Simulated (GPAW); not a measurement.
A computed F K-edge spectrum of one site in a crystal of Cr, F and K, with its zero at a photon energy of about 680.2 eV (LDA puts this hole about 5 eV below PBE, itself good to a few eV). Method: GPAW, LDA + U, full core hole (charged cell) in a small cell, dipole transitions, broadening that rises with energy.

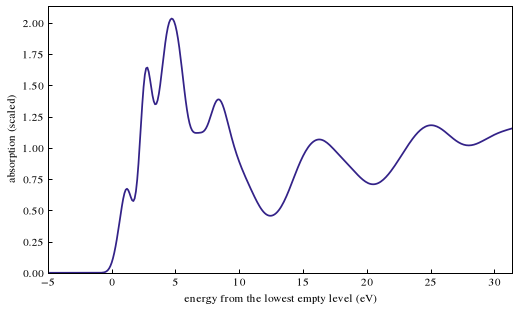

Energy from the lowest empty level; intensity scaled to a mean of 1 over the first 20 eV.

Question: Which coordination does this site have?

A K edge sees empty p states; the first features are F p mixed into the empty d states of the Cr neighbours, and the broad ones above probably into the cations' higher empty bands. It is atom 5 of KCrF3 (C2/m), with 1 Cr at 2.00 Å and 1 Cr at 2.02 Å (bent, 166°, site symmetry m). Its main maxima below 24 eV lie at 1.2 eV (0.67), 2.8 eV (1.64), 4.7 eV (2.03), 8.4 eV (1.39) and 16.3 eV (1.07). A near-edge spectrum doesn't fix the structure by itself; it is matched against candidates. The hole lies in one spin channel, while the script sums the empty states of both and takes the lower zero; where the two channels are split, this blurs and shifts the curve. The crystal has 3 inequivalent F sites and not all are shown here, while a measurement adds them all. The spins start ferromagnetically in a simple order, which needn't be the measured one; gap and edge can depend on it. The holes are only 5.8 Å apart, so the shape is probably not converged with cell size; no larger cell was run here. The mesh is coarse (0.37 Å⁻¹ between points), so small maxima may be mesh ripples. The structure is a published determination, not relaxed.

What the underlying runs cost (GPAW, LDA+U, spin-polarised, KCrF3, 10 atoms, k-mesh 3×3×3, cutoff 500 eV), all on 4 MPI ranks of AMD EPYC 9R14 (Zen 4), shared host:

| run | spectrum's k-mesh | empty bands | core hole | wall time |
| --- | --- | --- | --- | --- |
| SCF | – | – | – | 29 s |
| core-level spectrum | 4×4×4 | 100 | FCH | 1.9 min |

[Hosts, paths, dates, database ids (printed as entryN), source tags and the programs' standing remarks are cut or masked in the printed files.]

[Lists of maxima count a maximum above −3 eV only where it reaches 4 % of the highest in the window and stands out from its surroundings by 2 % of it (1.5 % where it reaches 55 %); shoulders and weaker maxima are passed over, and of the rest the first, up to two pre-edge ones and the few strongest are named.]
